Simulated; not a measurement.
## Geometry relaxation of Ca2Bi

The run: geometry relaxation of Ca2Bi (I4/mmm, 6 atoms in the cell). Method and program: DFT PBE, scalar-relativistic, plane waves, PAW, no spin polarisation.

The structure derives from an entry of the Crystallography Open Database. Figures and captions count atoms from 1; the log counts them from 0 in places.

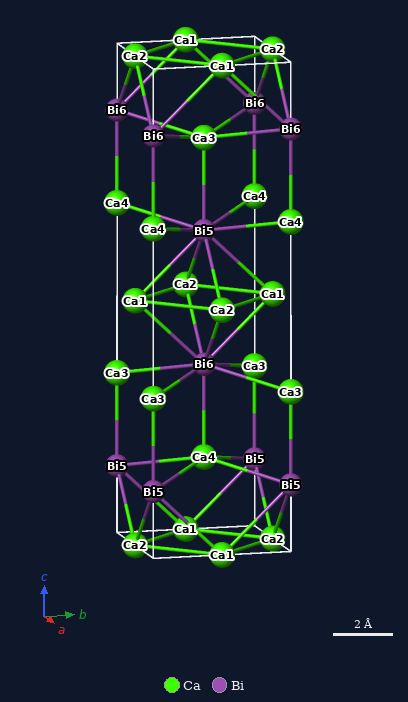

The structure as given in the input (ball-and-stick view of the cell 2 times as large as that of the calculation, set on its symmetry axes, seen slightly off an axis; atoms are numbered from 1 in the order of the input). Near neighbours in the crystal (not all of them lie inside the picture): Ca has 4 Bi at 3.36 Å and 4 Ca at 3.44 Å; Ca has 5 Bi at 3.23 to 3.50 Å; Bi has 9 Ca at 3.23 to 3.50 Å.

## Results in brief

| quantity | value |
| --- | --- |
| outcome | converged |
| space group (tolerance 0.01 Å) | I4/mmm (139) |
| electrons treated | 70 |
| free energy | −32065.1960 eV |
| Fermi energy | 7.846 eV |
| gap on the k-point mesh | none (metallic) |
| pressure | 0.00 GPa |
| final volume | 201.38 Å³ |
| largest force (length of the vector) at the end | 0.002 eV/Å |
| final cell | a = 9.183 Å, b = 9.183 Å, c = 9.183 Å, α = 149.29°, β = 149.29°, γ = 43.98° |
| hardware | 4 threads of Arm Neoverse V2, 24 GiB of memory available, shared host |
| wall time | 20 s (CPU time 78 s) |
| peak memory | 0.94 GiB |

## Remarks

Spin–orbit coupling is left out, which matters for Bi.

## Input
```yaml
crystal:
  lattice:
    - [-2.4315250661, 2.4315250661, 8.5152820981]
    - [2.4315250661, -2.4315250661, 8.5152820981]
    - [2.4315250661, 2.4315250661, -8.5152820981]
  atoms:
    - { symbol: Ca, position: [0.5, 0.0, 0.5] }
    - { symbol: Ca, position: [0.0, 0.5, 0.5] }
    - { symbol: Ca, position: [0.3263171987, 0.3263171987, 0.0] }
    - { symbol: Ca, position: [0.6736828013, 0.6736828013, 0.0] }
    - { symbol: Bi, position: [0.136560439, 0.136560439, 0.0] }
    - { symbol: Bi, position: [0.863439561, 0.863439561, 0.0] }
basis:
  ecutwfc: 420
kpoints:
  mp_grid: { grid: [10, 10, 10] }
hamiltonian:
  xc: pbe
scf:
  occupations: { method: gaussian, width: 0.1 }
output:
  forces: true
  stress: true
  eigenvalues: true
relax:
  adjacent_minimum: "off"
  f_tol: 0.005
  max_steps: 80
  cell: { stress_tol: 0.05 }
```

Launched with:
```bash
dft run input.yaml --threads 4 --pin off --max-ram 10240MiB --backend cpu --events-out ev --progress --plain --runs-dir out
```

## Output
```
basis.fft_grid_basis auto: the FFT boxes are laid along the combinations [[1, 0, 1], [0, 1, 1], [0, 0, 1]] of the cell's own vectors, 4.863, 4.863 and 9.183 Å long. The dense box has 36×36×64 points. Along the cell's own vectors, as sized, it would have 64×64×64, 3.16 times as many. Of the 16 symmetry operations that the crystal satisfies within crystal.symmetry.tolerance (time reversal apart; of a slab, those that keep its plane) the dense box along the cell's own vectors carries 16, and the one as laid loses 12 of those. basis.fft_grid_basis: typed keeps the cell's own vectors: state it where this run's energies or levels are differenced outside the engine with another run's, or held beside a run that keeps those vectors.
Engine: dft, aarch64-unknown-linux-gnu
Pseudopotentials: kind: paw
Pseudopotential: Ca, paw, valence charge 10, recommended cutoff 420 eV (normal), Ca.paw
Pseudopotential: Bi, paw, valence charge 15, recommended cutoff 420 eV (normal), Bi.paw
Functional definition: PBE
  parameter kappa = 0.804
  parameter beta = 0.06672455060314922
  exchange = pbe_x(kappa = kappa, mu = beta*pi^2/3)
  correlation = pbe_c(beta = beta)
Crystal: 6 atoms, lattice volume = 201.380 Å³
Basis set: ecut = 420 eV, 3945 PW (Γ), FFT grids on a1+a3, a2+a3, a3, exchange–correlation on 72×72×128 points (8 copies of the dense FFT grid, shifted against one another)
Bands: 42, of which v1, the nominal top of the filled ones, is band 35 counted from 1 (34 counted from 0)
Symmetry: 16 space group operations
Space group: I4/mmm (ITA 139), of the structure as read, at distance tolerance 5.9e-5 Å
k-points: 102 of 1000
Non-local potential: Ca, projectors of the file, l = 0: 3, l = 1: 2, l = 2: 2
Non-local potential: Bi, projectors of the file, l = 0: 2, l = 1: 2, l = 2: 2, l = 3: 2
PAW form: soft (Blöchl's): semilocal exchange-correlation on the pseudo side does not see the compensation charge
PAW one-centre angular grid: Ca, 110 points (default); XC on 64 Gauss nodes
PAW one-centre angular grid: Bi, 590 points (default); XC on 64 Gauss nodes
Initial density: superposition of atomic densities (neutral atoms: chi_scale 0, normalization atom), corrected by the library's trained network
Initial wavefunctions: pseudopotential atomic-orbital guess
Functional: x = pbe(κ = 0.804, μ = 0.2195149727645171), c = pbe(β = 0.06672455060314922)
SCF iter   1: F=—  HF=-32065.195234 eV  |F-HF|=—  |Δ(HF+E_count)|=         —  Δρ=1.71e-3  dr2=3.74e-2  ethr=1.77e-3  ⟨swp⟩=11.5  Hψ=21621  notcnv=0
preconditioner: auto → Kerker (q_TF=auto, 2.288 Å⁻¹)  [metal: Δε(μ)=0.015 eV  Ē_g=5.360 eV  σ=0.100 eV  W_gap=0.08  n_scr=42 (ndim 8)  ℏωp=11.1 eV  f_vac=0.000  D(μ)=0.84/eV (n_scr^D=2)]
SCF iter   2: F=—  HF=-32065.197570 eV  |F-HF|=—  |Δ(HF+E_count)|=   2.34e-3  Δρ=1.15e-3  dr2=1.56e-2  ethr=5.35e-5  ⟨swp⟩=1.8  Hψ=5308  notcnv=0  defer=1
SCF iter   3: F=—  HF=-32065.196006 eV  |F-HF|=—  |Δ(HF+E_count)|=   1.56e-3  Δρ=3.20e-4  dr2=1.42e-3  ethr=2.24e-5  ⟨swp⟩=2.0  Hψ=4740  notcnv=0  defer=1
SCF iter   4: F=—  HF=-32065.195837 eV  |F-HF|=—  |Δ(HF+E_count)|=   1.69e-4  Δρ=1.52e-4  dr2=1.84e-4  ethr=2.02e-6  ⟨swp⟩=2.0  Hψ=4592  notcnv=0  defer=1
SCF iter   5: F=—  HF=-32065.195837 eV  |F-HF|=—  |Δ(HF+E_count)|=   5.84e-7  Δρ=6.23e-5  dr2=2.38e-5  ethr=2.63e-7  ⟨swp⟩=2.0  Hψ=4732  notcnv=0  defer=1
SCF iter   6: F=—  HF=-32065.195974 eV  |F-HF|=—  |Δ(HF+E_count)|=   1.37e-4  Δρ=1.43e-5  dr2=7.76e-7  ethr=3.40e-8  ⟨swp⟩=2.0  Hψ=5000  notcnv=0  defer=1
SCF iter   7: F=-32065.195975 eV  HF=-32065.195975 eV  |F-HF|=1.18e-8  |Δ(HF+E_count)|=   5.38e-7  Δρ=4.45e-6  dr2=6.54e-8  ethr=1.43e-10  ⟨swp⟩=13.3  Hψ=22173  notcnv=0
SCF 1 converged in 7 iterations: F = -32065.195975 eV  dr2 = 6.54e-8
  greatest PAW one-centre occupation: 0.995 electrons in one spin orbital (limit 2), on the Ca atom at site 1 (counted from 0), in its partial waves of l = 0
relax step   1: F+E_penalty+E_count = -32065.19597475 eV  Δ(F+E_penalty+E_count) = +0.000e0 eV  max|allowed force component| = 1.674e-3 eV/Å  Δτ_max = 0.0000 Å  P = -0.001 GPa  Ω = 201.380 Å³  (7 SCF iters, dr2 threshold 1.00e-7 eV, accepted)
Initial density: handed on by an earlier stage of this run
Initial wavefunctions: pseudopotential atomic-orbital guess (no wavefunctions were taken with the density)
iter 1 solved again at ethr=1.26e-6 eV; its pass at ethr=3.10e-3 eV (dr2=8.84e-4 eV) is discarded
SCF iter   1: F=—  HF=-32065.195864 eV  |F-HF|=—  |Δ(HF+E_count)|=         —  Δρ=4.86e-6  dr2=9.05e-8  ethr=1.26e-6  ⟨swp⟩=3.3  Hψ=31978  notcnv=0
eigensolver tolerance schedule: the retry pair's looser diagonalisation over-reported the residual by 9764.75 of it (diagonalisation noise at an unbounded share of the residual, at the tolerance the schedule requests for it); recorded, not acted on — ethr = c·dr2/N_el stays at c = 1.0e-1
preconditioner: auto → Kerker (q_TF=auto, 2.288 Å⁻¹)  [metal: Δε(μ)=0.014 eV  Ē_g=5.356 eV  σ=0.100 eV  W_gap=0.08  n_scr=42 (ndim 8)  ℏωp=11.1 eV  f_vac=0.000  D(μ)=0.83/eV (n_scr^D=2)]
SCF iter   2: F=—  HF=-32065.195975 eV  |F-HF|=—  |Δ(HF+E_count)|=   1.10e-4  Δρ=3.15e-6  dr2=3.20e-8  ethr=1.29e-10  ⟨swp⟩=4.0  Hψ=11504  notcnv=0
SCF iter   3: F=—  HF=-32065.195975 eV  |F-HF|=—  |Δ(HF+E_count)|=   1.27e-8  Δρ=1.55e-6  dr2=9.28e-9  ethr=4.58e-11  ⟨swp⟩=2.0  Hψ=4947  notcnv=0
SCF iter   4: F=—  HF=-32065.195975 eV  |F-HF|=—  |Δ(HF+E_count)|=   4.11e-9  Δρ=4.52e-7  dr2=7.25e-10  ethr=1.33e-11  ⟨swp⟩=2.0  Hψ=5000  notcnv=0
SCF iter   5: F=—  HF=-32065.195975 eV  |F-HF|=—  |Δ(HF+E_count)|=    0.00e0  Δρ=2.49e-7  dr2=2.27e-10  ethr=1.04e-12  ⟨swp⟩=2.0  Hψ=7448  notcnv=0
SCF iter   6: F=-32065.195975 eV  HF=-32065.195975 eV  |F-HF|=2.91e-11  |Δ(HF+E_count)|=  1.46e-11  Δρ=7.04e-8  dr2=3.41e-11  ethr=1.00e-12  ⟨swp⟩=5.6  Hψ=17584  notcnv=0
SCF 2 converged in 6 iterations: F = -32065.195975 eV  dr2 = 3.41e-11
relax step   2: F+E_penalty+E_count = -32065.19597476 eV  Δ(F+E_penalty+E_count) = -1.599e-8 eV  max|allowed force component| = 1.664e-3 eV/Å  Δτ_max = 0.0000 Å  P = -0.001 GPa  Ω = 201.380 Å³  stress off target by 1.71e-2 GPa  SCF on the basis re-selected at this cell (its energy is not comparable with the rows above)  (6 SCF iters)
```

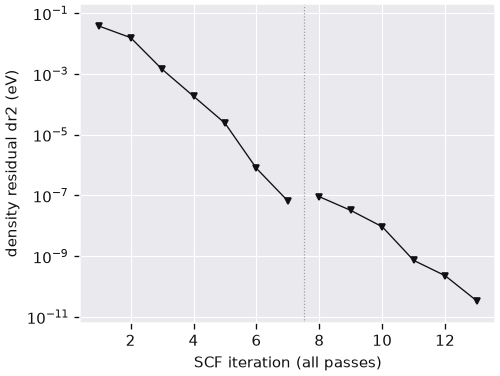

Convergence of the self-consistent field: density residual dr2 against the SCF iteration. The dotted lines part the SCF passes of the relaxation: geometry steps, rejected trials and re-solves on a re-selected basis. The passes take 7 and 6 iterations.

```
basis re-selected at this cell: Δ(F+E_penalty+E_count) = -1.599e-8 eV, ΔP = +0.000 GPa vs the last step (what re-selecting the basis moved, of the pressure what is left beyond the Pulay correction that the steps carried, after the strain that the cell walked since its last selection, with what the two solves' SCF thresholds leave and, on support functions, any second-order correction that the steps lacked; it is no measure of the basis error at this ecutwfc). This SCF's stress stands 1.71e-2 GPa from its target on what of the cell is left free (relax.cell.stress_tol is 5.00e-2 GPa) and its largest allowed force component is 1.66e-3 eV/Å (relax.f_tol is 5.00e-3 eV/Å): within both
SCF converged after 6 iterations
Free energy (F): -32065.195975 eV
Harris-Foulkes:  -32065.195975 eV  (|F-HF|=2.91e-11)
Internal energy: -32065.191829 eV  (E = F + TS)
E sigma→0 (E₀):  -32065.193902 eV
Entropy (-TS):   -0.004146 eV (-0.691 meV/atom)
Fermi energy:    7.846403 eV
--- Per-component energies (eV) ---
  E_band       = -836.735991
  E_kinetic    = 1717.917987
  E_local      = -6377.764134  (includes V_loc(G=0)·N_el)
  E_nonlocal   = 1369.241517
  E_hartree    = 2128.638601
  E_xc         = -849.657427
  E_vxc        = -971.466076  (∫ρ·V_xc dr)
  E_paw        = -24761.503699  (= ΣΔE_a)
  E_vpaw       = -831.941736  (= ΣTr[D̂ρ^β])
  E_aug_tail   = -0.000907  (compensation charges beyond the density's cutoff)
  E_ewald      = -5292.063767
  E_smearing   = -0.004146  (= −TS)
  E_closure    = 0.000000  (closes the sum)
  Σ components = -32065.195975   (vs F -32065.195975, Δ=0.00e0)
--- Forces (eV/Å), atoms counted from 1 ---
  atom   1  Ca     0.00000000     0.00000000     0.00000000
  atom   2  Ca     0.00000000     0.00000000    -0.00000000
  atom   3  Ca    -0.00000000    -0.00000000    -0.00166395
  atom   4  Ca    -0.00000000    -0.00000000     0.00166395
  atom   5  Bi     0.00000000     0.00000000    -0.00125429
  atom   6  Bi     0.00000000     0.00000000     0.00125429
  max |Σ_I F_I| component: 1.15e-17 eV/Å
--- Stress (GPa, compression-positive) ---
        0.006399       0.000000      -0.000000
        0.000000       0.006399       0.000000
        0.000000       0.000000      -0.017139
  P = ⅓ Tr σ = -0.0014 GPa (-0.014 kbar)
--- Band table (eV; the first three rows and the last of 102) ---
  k-point 0: bands = ["-34.0315", "-34.0291", "-33.6168", "-33.5692", "-15.0435", "-15.0435", "-15.0344", "-15.0294", "-15.0294", "-15.0176", "-14.7632", "-14.7632", "-14.6493", "-14.6116", "-14.5104", "-14.5104", "-14.1887", "-14.1881", "-14.1870", "-14.1862", "-14.1862", "-14.1830", "-14.1809", "-14.1604", "-14.1598", "-14.1598", "-2.7975", "-2.4144", "4.1842", "6.4010", "6.5265", "6.5265", "6.6811", "6.9772", "6.9772", "8.6108", "8.8368", "8.9591", "9.0859", "9.3203", "9.3232", "9.4422"]
  k-point 1: bands = ["-34.0313", "-34.0291", "-33.6145", "-33.5715", "-15.0460", "-15.0447", "-15.0368", "-15.0310", "-15.0296", "-15.0169", "-14.7661", "-14.7400", "-14.6483", "-14.6146", "-14.5351", "-14.5072", "-14.1878", "-14.1864", "-14.1856", "-14.1856", "-14.1827", "-14.1825", "-14.1812", "-14.1616", "-14.1606", "-14.1599", "-2.7474", "-2.3959", "4.2985", "5.8971", "6.1642", "6.3372", "6.6369", "6.6918", "7.3082", "8.7835", "8.9430", "9.1433", "9.3468", "9.3714", "9.4855", "9.5730"]
  k-point 2: bands = ["-34.0309", "-34.0293", "-33.6085", "-33.5773", "-15.0485", "-15.0477", "-15.0463", "-15.0302", "-15.0298", "-15.0169", "-14.7751", "-14.6790", "-14.6462", "-14.6226", "-14.5979", "-14.4980", "-14.1873", "-14.1847", "-14.1836", "-14.1819", "-14.1801", "-14.1796", "-14.1776", "-14.1660", "-14.1623", "-14.1590", "-2.6196", "-2.3554", "4.6162", "5.2951", "5.6867", "5.9740", "6.0493", "6.6071", "7.5446", "8.9759", "9.0597", "9.0808", "9.2390", "9.9277", "9.9736", "10.0136"]
  k-point 101: bands = ["-34.0314", "-34.0292", "-33.6168", "-33.5692", "-15.0446", "-15.0446", "-15.0403", "-15.0278", "-15.0278", "-15.0099", "-14.7639", "-14.7639", "-14.6517", "-14.6115", "-14.5102", "-14.5102", "-14.1914", "-14.1885", "-14.1882", "-14.1871", "-14.1871", "-14.1834", "-14.1760", "-14.1601", "-14.1589", "-14.1589", "-2.6328", "-2.5960", "4.5888", "5.5374", "6.6345", "6.6345", "6.8187", "6.8187", "6.8970", "8.2880", "8.8360", "9.1114", "9.1577", "9.5959", "9.7439", "9.7439"]
--- Relaxed structure (1 steps of the walk, 1 accepted, 1 SCFs on fresh bases) ---
  F+E_penalty+E_count = -32065.19597476 eV   max|allowed force component| = 1.664e-3 eV/Å   (the final SCF, on the basis selected at the relaxed cell)
  cell:  # Å, volume = 201.3801 Å³
    - [-2.4315250661, 2.4315250661, 8.5152820981]
    - [2.4315250661, -2.4315250661, 8.5152820981]
    - [2.4315250661, 2.4315250661, -8.5152820981]
  atoms:
    - { symbol: Ca, position: [0.5, 0.0, 0.5] }
    - { symbol: Ca, position: [0.0, 0.5, 0.5] }
    - { symbol: Ca, position: [0.3263171986999999, 0.3263171986999999, 0.0] }
    - { symbol: Ca, position: [0.6736828013, 0.6736828013, 0.0] }
    - { symbol: Bi, position: [0.136560439, 0.136560439, 0.0] }
    - { symbol: Bi, position: [0.863439561, 0.863439561, 0.0] }
```

## Trajectory as extended XYZ (Å, eV, eV/Å), 2 frames, from step=1 to step=2
```
6
Lattice="-2.4315 2.4315 8.5153 2.4315 -2.4315 8.5153 2.4315 2.4315 -8.5153" Properties=species:S:1:pos:R:3:forces:R:3 step=1 energy=-32065.19597 pressure_GPa=-0.00
Ca    0.0000    2.4315    0.0000    0.0000   0.0000   0.0000
Ca    2.4315    0.0000    0.0000    0.0000   0.0000   0.0000
Ca    0.0000    0.0000    5.5574    0.0000   0.0000  -0.0017
Ca    0.0000    0.0000   11.4732    0.0000   0.0000   0.0017
Bi    0.0000    0.0000    2.3257    0.0000   0.0000  -0.0012
Bi    0.0000    0.0000   14.7049    0.0000   0.0000   0.0012
6
Lattice="-2.4315 2.4315 8.5153 2.4315 -2.4315 8.5153 2.4315 2.4315 -8.5153" Properties=species:S:1:pos:R:3:forces:R:3 step=2 energy=-32065.19597 pressure_GPa=-0.00
Ca    0.0000    2.4315    0.0000    0.0000   0.0000   0.0000
Ca    2.4315    0.0000    0.0000    0.0000   0.0000   0.0000
Ca    0.0000    0.0000    5.5574    0.0000   0.0000  -0.0017
Ca    0.0000    0.0000   11.4732    0.0000   0.0000   0.0017
Bi    0.0000    0.0000    2.3257    0.0000   0.0000  -0.0013
Bi    0.0000    0.0000   14.7049    0.0000   0.0000   0.0013
```
